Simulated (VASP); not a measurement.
# Counting the atoms in a cell of Zr₂Fe

Zr₂Fe (space group I4/mcm, No. 140), a = 6.176 Å and c = 5.639 Å. This is the relaxed structure, by PBEsol in VASP.

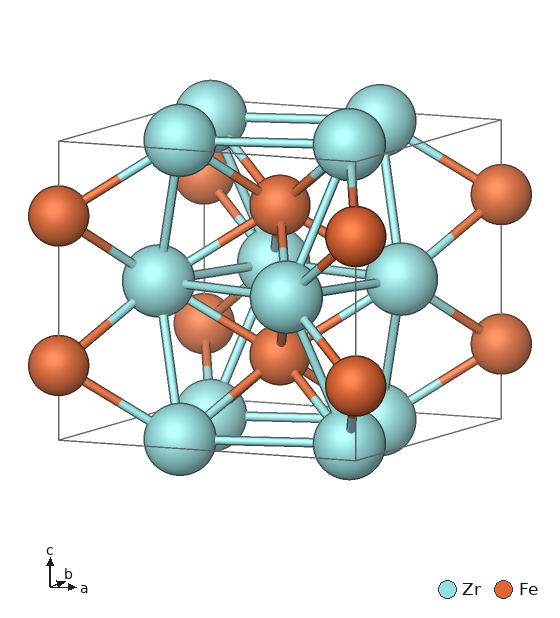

The picture shows more atoms than one cell owns: a corner is shared by eight cells, an edge by four and a face by two. That gives:

| element | place | drawn | share of each | atoms |
| --- | --- | --- | --- | --- |
| Zr | on a face | 8 | 1/2 | 4 |
| Zr | inside | 4 | 1 | 4 |
| Fe | on an edge | 8 | 1/4 | 2 |
| Fe | inside | 2 | 1 | 2 |

So the cell holds 8 Zr and 4 Fe, which is four formula units of Zr₂Fe.

Its volume is 215.10 Å³ and the atoms in it weigh 953.17 u, so the density is 953.17 × 1.6605 / 215.10 = 7.36 g/cm³.

The relaxed cell's volume is 5.7 % smaller than the measured one.

Cost of the run (VASP, cell relaxation, PBEsol, spin-polarised, Zr2Fe, 6 atoms, k-mesh 5×5×5, cutoff 400 eV): 87 s of wall time on 8 MPI ranks of Intel Xeon Platinum 8259CL at 2.50GHz (Skylake/Cascade Lake), shared host.
